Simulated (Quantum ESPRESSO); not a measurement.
**Collinear magnetic orders of NiC2S2N2 with Quantum ESPRESSO**

A self-consistent run ends on one state, which hangs on the start. Several orders of NiC2S2N2 are started in Quantum ESPRESSO and their energies compared.

Program: Quantum ESPRESSO 7.5. Level of theory: PBE with U = 6 eV on Ni d (ortho-atomic projectors); plane waves with GBRV 1.5 PBE potentials, no spin-orbit coupling. Results are calculated unless marked as measured.

### Step 1. The structure

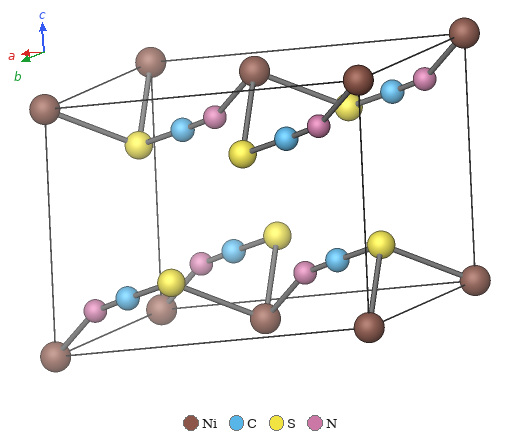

The cell as given, from a free direction (nickel brown, carbon blue, sulfur yellow, nitrogen pink). This picture shows the conventional cell, with its axes. Some periodic images of atoms are drawn too.

The cell comes from the Crystallography Open Database.

### Step 2. Run 1 (ferro +)

The signs are those of the starting moments on the seeded atoms, the atoms that are given a moment.

pw.in reads:

```
&CONTROL
  calculation = 'scf'
  prefix = 'pwscf'
  outdir = './tmp'
  pseudo_dir = './pseudo'
  disk_io = 'nowf'
/
&SYSTEM
  ibrav = 0
  celldm(1) = 8
  nat = 7
  ntyp = 4
  ecutwfc = 40
  ecutrho = 280
  nbnd = 35
  occupations = 'smearing'
  smearing = 'fd'
  degauss = 0.00367493
  nspin = 2
  starting_magnetization(1) = 0.1111
  starting_magnetization(2) = 0
  starting_magnetization(3) = 0
  starting_magnetization(4) = 0
/
&ELECTRONS
  conv_thr = 1.4d-08
  electron_maxstep = 150
  mixing_beta = 0.3
/
ATOMIC_SPECIES
Ni     58.6934 ni_pbe_v1.4.uspp.F.UPF
C      12.0110 c_pbe_v1.2.uspp.F.UPF
S      32.0600 s_pbe_v1.4.uspp.F.UPF
N      14.0070 n_pbe_v1.2.uspp.F.UPF
CELL_PARAMETERS alat
   1.2409595244652   -0.4274194359467    0.0000000000000
   1.2409595244652    0.4274194359467    0.0000000000000
  -0.4379508051840    0.0000000000000    1.3882420918295
ATOMIC_POSITIONS crystal
Ni      0.0000000000    0.0000000000    0.0000000000
C       0.7633000000    0.7633000000    0.2086000000
C       0.2367000000    0.2367000000    0.7914000000
S       0.6222000000    0.6222000000    0.2543000000
S       0.3778000000    0.3778000000    0.7457000000
N       0.8675000000    0.8675000000    0.1699000000
N       0.1325000000    0.1325000000    0.8301000000
K_POINTS automatic
8 8 4 0 0 0
HUBBARD {ortho-atomic}
U Ni-3d 6.0000
```

Launch:

```sh
OMP_NUM_THREADS=1 mpirun -n 4 pw.x -nk 4 -in pw.in > pw.out
```

Output:

```text
Program PWSCF v.7.5 starts

     Message from routine setup:
     using ibrav=0 with symmetry is DISCOURAGED, use correct ibrav instead

     K-points division:     npool     =       4
     Subspace diagonalization in iterative solution of the eigenvalue problem:

     G-vector sticks info
     --------------------
     sticks:   dense  smooth     PW     G-vecs:    dense   smooth      PW
     Sum        1507     863    273                59569    25735    4709

     Using Slab Decomposition

     bravais-lattice index     =            0
     lattice parameter (alat)  =       8.0000  a.u.
     unit-cell volume          =     754.0099 (a.u.)^3
     number of atoms/cell      =            7
     number of atomic types    =            4
     number of electrons       =        48.00
     number of Kohn-Sham states=           35
     kinetic-energy cutoff     =      40.0000  Ry
     charge density cutoff     =     280.0000  Ry
     scf convergence threshold =      1.4E-08
     mixing beta               =       0.3000
     number of iterations used =            8  plain     mixing
     Exchange-correlation= SLA  PW   PBE  PBE
                           (   1   4   3   4   0   0   0)
     Hubbard projectors: ortho-atomic
     Hubbard parameters of DFT+U (Dudarev formulation) in eV:
     U(Ni-3d) =  6.0000

     Internal variables: lda_plus_u =T, lda_plus_u_kind = 0

     Internal variables: orbital_resolved =F, hub_pot_fix =F, apply_U = F

     celldm(1)=   8.000000  celldm(2)=   0.000000  celldm(3)=   0.000000
     celldm(4)=   0.000000  celldm(5)=   0.000000  celldm(6)=   0.000000

     crystal axes: (cart. coord. in units of alat)
               a(1) = (   1.240960  -0.427419   0.000000 )
               a(2) = (   1.240960   0.427419   0.000000 )
               a(3) = (  -0.437951   0.000000   1.388242 )

     reciprocal axes: (cart. coord. in units 2 pi/alat)
               b(1) = (  0.402914 -1.169811  0.127108 )
               b(2) = (  0.402914  1.169811  0.127108 )
               b(3) = ( -0.000000  0.000000  0.720335 )

     PseudoPot. # 1 for Ni read from file:
     ni_pbe_v1.4.uspp.F.UPF
     Pseudo is Ultrasoft + core correction, Zval = 18.0
     Generated by new atomic code, or converted to UPF format
     Using radial grid of  865 points,  6 beta functions with:
                l(1) =   0
                l(2) =   0
                l(3) =   1
                l(4) =   1
                l(5) =   2
                l(6) =   2
     Q(r) pseudized with 10 coefficients,  rinner =    0.980   0.980   0.980
                                                       0.980   0.980

     PseudoPot. # 2 for C  read from file:
     c_pbe_v1.2.uspp.F.UPF
     Pseudo is Ultrasoft + core correction, Zval =  4.0
     Generated by new atomic code, or converted to UPF format
     Using radial grid of  721 points,  4 beta functions with:
                l(1) =   0
                l(2) =   0
                l(3) =   1
                l(4) =   1
     Q(r) pseudized with  8 coefficients,  rinner =    1.100   1.100   1.100

     PseudoPot. # 3 for S  read from file:
     s_pbe_v1.4.uspp.F.UPF
     Pseudo is Ultrasoft + core correction, Zval =  6.0
     Generated by new atomic code, or converted to UPF format
     Using radial grid of  907 points,  6 beta functions with:
                l(1) =   0
                l(2) =   0
                l(3) =   1
                l(4) =   1
                l(5) =   2
                l(6) =   2
     Q(r) pseudized with  8 coefficients,  rinner =    1.300   1.300   1.300
                                                       1.300   1.300

     PseudoPot. # 4 for N  read from file:
     n_pbe_v1.2.uspp.F.UPF
     Pseudo is Ultrasoft + core correction, Zval =  5.0
     Generated by new atomic code, or converted to UPF format
     Using radial grid of  729 points,  4 beta functions with:
                l(1) =   0
                l(2) =   0
                l(3) =   1
                l(4) =   1
     Q(r) pseudized with  8 coefficients,  rinner =    0.900   0.900   0.900

     atomic species   valence    mass     pseudopotential
     Ni               18.00    58.69340     Ni( 1.00)
     C                 4.00    12.01100     C ( 1.00)
     S                 6.00    32.06000     S ( 1.00)
     N                 5.00    14.00700     N ( 1.00)

     Starting magnetic structure
     atomic species   magnetization
     Ni              0.111
     C               0.000
     S               0.000
     N               0.000

      4 Sym. Ops., with inversion, found

   Cartesian axes

     site n.     atom                  positions (alat units)
         1        Ni     tau(   1) = (   0.0000000   0.0000000   0.0000000  )
         2        C      tau(   2) = (   1.8030923   0.0000000   0.2895873  )
         3        C      tau(   3) = (   0.2408760   0.0000000   1.0986548  )
         4        S      tau(   4) = (   1.4328791   0.0000000   0.3530300  )
         5        S      tau(   5) = (   0.6110891  -0.0000000   1.0352121  )
         6        N      tau(   6) = (   2.0786569   0.0000000   0.2358623  )
         7        N      tau(   7) = (  -0.0346887   0.0000000   1.1523798  )

     number of k points=    78  Fermi-Dirac smearing, width (Ry)=  0.0037
                       cart. coord. in units 2pi/alat
        k(    1) = (   0.0000000   0.0000000   0.0000000), wk =   0.0039062
        k(    2) = (   0.0000000   0.0000000   0.1800839), wk =   0.0078125
        k(    3) = (   0.0000000   0.0000000  -0.3601677), wk =   0.0039062
        k(    4) = (   0.0503643   0.1462264   0.0158885), wk =   0.0156250
        k(    5) = (   0.0503643   0.1462264   0.1959724), wk =   0.0156250
        [... 73 further k-points ...]

     Dense  grid:    59569 G-vectors     FFT dimensions: (  60,  60,  64)

     Smooth grid:    25735 G-vectors     FFT dimensions: (  45,  45,  48)

     Check: negative core charge=   -0.000004
     Generating pointlists ...
     new r_m :   0.1927 (alat units)  1.5417 (a.u.) for type    1
     new r_m :   0.1158 (alat units)  0.9265 (a.u.) for type    2
     new r_m :   0.1549 (alat units)  1.2395 (a.u.) for type    3
     new r_m :   0.1158 (alat units)  0.9265 (a.u.) for type    4

     Initial potential from superposition of free atoms

     starting charge      45.9998, renormalised to      48.0000

     STARTING HUBBARD OCCUPATIONS:

     =================== HUBBARD OCCUPATIONS ===================
     ------------------------ ATOM    1 ------------------------
     Tr[ns(  1)] (up, down, total) =   5.00000  3.00000  8.00000
     Atomic magnetic moment for atom   1 =   2.00000
     [... lines left out ...]
     Number of occupied Hubbard levels =    8.0000

     Atomic wfc used for Hubbard projectors are orthogonalized

     Starting wfcs are   37 randomized atomic wfcs

     Self-consistent Calculation

     iteration #  1     ecut=    40.00 Ry     beta= 0.30
     Davidson diagonalization with overlap
     ethr =  1.00E-02,  avg # of iterations =  5.4

     =================== HUBBARD OCCUPATIONS ===================
     ------------------------ ATOM    1 ------------------------
     Tr[ns(  1)] (up, down, total) =   4.45452  1.27157  5.72609
     Atomic magnetic moment for atom   1 =   3.18295
     [... lines left out ...]
     Number of occupied Hubbard levels =    5.7261

     total energy              =    -450.92990140 Ry
     estimated scf accuracy    <      10.08851270 Ry

     total magnetization       =     2.37 Bohr mag/cell
     absolute magnetization    =     3.87 Bohr mag/cell

     iteration #  2     ecut=    40.00 Ry     beta= 0.30
     Davidson diagonalization with overlap
     ethr =  1.00E-02,  avg # of iterations =  2.8

     total energy              =    -453.77301887 Ry
     estimated scf accuracy    <      10.17488907 Ry

     total magnetization       =     0.08 Bohr mag/cell
     absolute magnetization    =     0.17 Bohr mag/cell

     iteration #  3     ecut=    40.00 Ry     beta= 0.30
     Davidson diagonalization with overlap
     ethr =  1.00E-02,  avg # of iterations =  2.0

     total energy              =    -454.28352168 Ry
     estimated scf accuracy    <       0.86791998 Ry

     total magnetization       =     1.97 Bohr mag/cell
     absolute magnetization    =     2.06 Bohr mag/cell

     [... further iterations left out ...]

     iteration # 17     ecut=    40.00 Ry     beta= 0.30
     Davidson diagonalization with overlap
     ethr =  8.20E-10,  avg # of iterations =  1.3

     total energy              =    -454.47321741 Ry
     estimated scf accuracy    <       0.00000028 Ry

     total magnetization       =     2.00 Bohr mag/cell
     absolute magnetization    =     2.13 Bohr mag/cell

     iteration # 18     ecut=    40.00 Ry     beta= 0.30
     Davidson diagonalization with overlap
     ethr =  5.80E-10,  avg # of iterations =  1.8

     total energy              =    -454.47321874 Ry
     estimated scf accuracy    <       0.00000011 Ry

     total magnetization       =     2.00 Bohr mag/cell
     absolute magnetization    =     2.13 Bohr mag/cell

     iteration # 19     ecut=    40.00 Ry     beta= 0.30
     Davidson diagonalization with overlap
     ethr =  2.20E-10,  avg # of iterations =  1.3

     total energy              =    -454.47321850 Ry
     estimated scf accuracy    <       0.00000008 Ry

     total magnetization       =     2.00 Bohr mag/cell
     absolute magnetization    =     2.13 Bohr mag/cell

     iteration # 20     ecut=    40.00 Ry     beta= 0.30
     Davidson diagonalization with overlap
     ethr =  1.57E-10,  avg # of iterations =  2.2

     Magnetic moment per site  (integrated on atomic sphere of radius R)
     atom   1 (R=0.193)  charge= 15.3646  magn=  1.5624
     atom   2 (R=0.116)  charge=  1.1017  magn= -0.0023
     atom   3 (R=0.116)  charge=  1.1017  magn= -0.0023
     atom   4 (R=0.155)  charge=  1.6020  magn=  0.0366
     atom   5 (R=0.155)  charge=  1.6020  magn=  0.0366
     atom   6 (R=0.116)  charge=  1.8915  magn=  0.0398
     atom   7 (R=0.116)  charge=  1.8915  magn=  0.0398

     End of self-consistent calculation

     =================== HUBBARD OCCUPATIONS ===================
     ------------------------ ATOM    1 ------------------------
     Tr[ns(  1)] (up, down, total) =   4.94835  3.35410  8.30245
     Atomic magnetic moment for atom   1 =   1.59426
     [... lines left out ...]
     Number of occupied Hubbard levels =    8.3024

     Number of k-points >= 100: set verbosity='high' to print the bands.

     the Fermi energy is     4.8789 ev

!    total energy              =    -454.47321940 Ry
     estimated scf accuracy    <       0.00000001 Ry
     smearing contrib. (-TS)   =      -0.00000000 Ry
     internal energy E=F+TS    =    -454.47321940 Ry

     The total energy is F=E-TS. E is the sum of the following terms:
     one-electron contribution =    -422.70962039 Ry
     hartree contribution      =     227.31048914 Ry
     xc contribution           =     -70.19780800 Ry
     ewald contribution        =    -188.97062051 Ry
     Hubbard energy            =       0.09434037 Ry

     total magnetization       =     2.00 Bohr mag/cell
     absolute magnetization    =     2.13 Bohr mag/cell

     convergence has been achieved in  20 iterations

=------------------------------------------------------------------------------=
   JOB DONE.
=------------------------------------------------------------------------------=
```

Wall time 70 s (4 MPI ranks of AMD EPYC 9R45, shared host); peak memory 0.92 GiB; 4.6 min of CPU time.

Spin moment in the atom's sphere by atom:

| atom | spin moment in the atom's sphere (μB) |
| --- | --- |
| Ni1 | 1.56 |
| C2 | 0.00 |
| C3 | 0.00 |
| S4 | 0.04 |
| S5 | 0.04 |
| N6 | 0.04 |
| N7 | 0.04 |

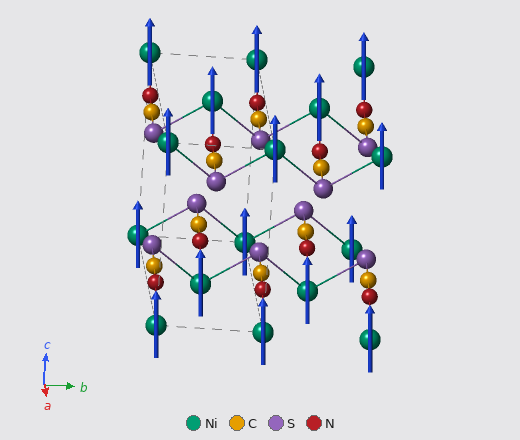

Spin moment in the atom's sphere as arrows, the longest 1.56 μB. Up and down stand for the sign. Arrows give size and sign along the axis of quantisation, drawn up and down the page. 1×2×1 conventional cells are drawn. Some periodic images of atoms are drawn too.

This step gave:

- smearing term TS: 1.45e-9 eV
- magnetization: 2 μB
- absolute magnetization: 2.126 μB
- final state: ferromagnetic

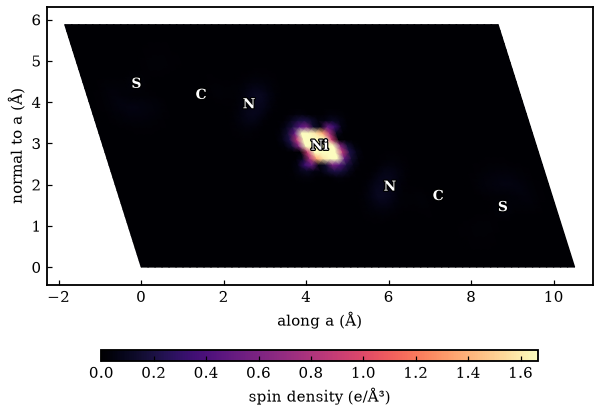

Spin density in the ac plane of the conventional cell at fractional y = 0.000, with atoms of Ni and C and S and N within 0.2 Å of it. The map starts off the cell's origin, so that atoms lie inside it.

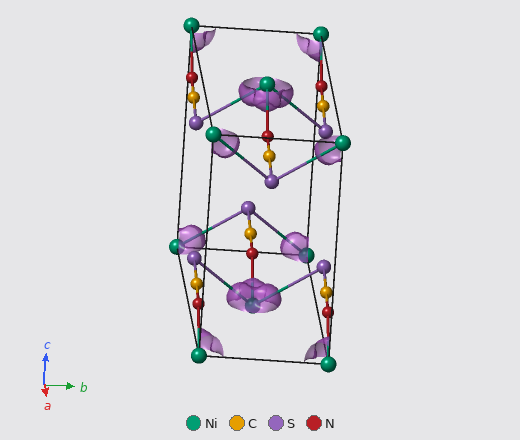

Surface of spin density = 0.14 e/Å³, which holds about 70 % of the integral of its size.

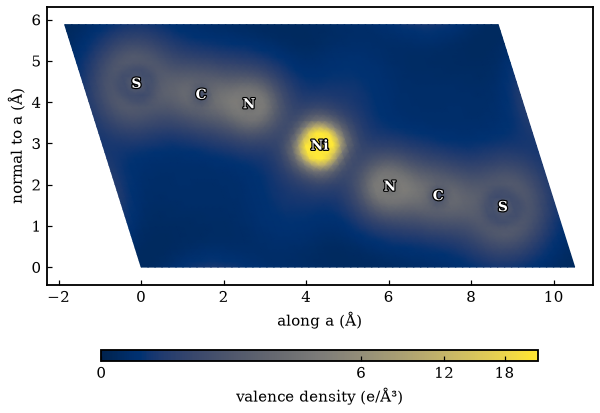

Valence density in the ac plane of the conventional cell at fractional y = 0.000, with atoms of Ni and C and S and N within 0.2 Å of it. It is the smooth field of the valence electrons, not physical close to the nuclei. The map starts off the cell's origin, so that atoms lie inside it. The colour scale is stretched toward low values.

[end of part 1 of 3]

[Logs and program files are shortened in this print: banners, set-up blocks, solver, clock and traceback lines can be left out without a mark of their own.]

[Logs are printed without paths, hosts, clocks, repeated set-up lines and the standing remarks that a program may print on its own settings, such as how far it seeks lower states.]

[Hosts, paths, dates, database ids (printed as entryN), source tags and the programs' standing remarks are cut or masked in the printed files.]

[Where a cell is said to come from a database of computed structures, the database is the Materials Project.]
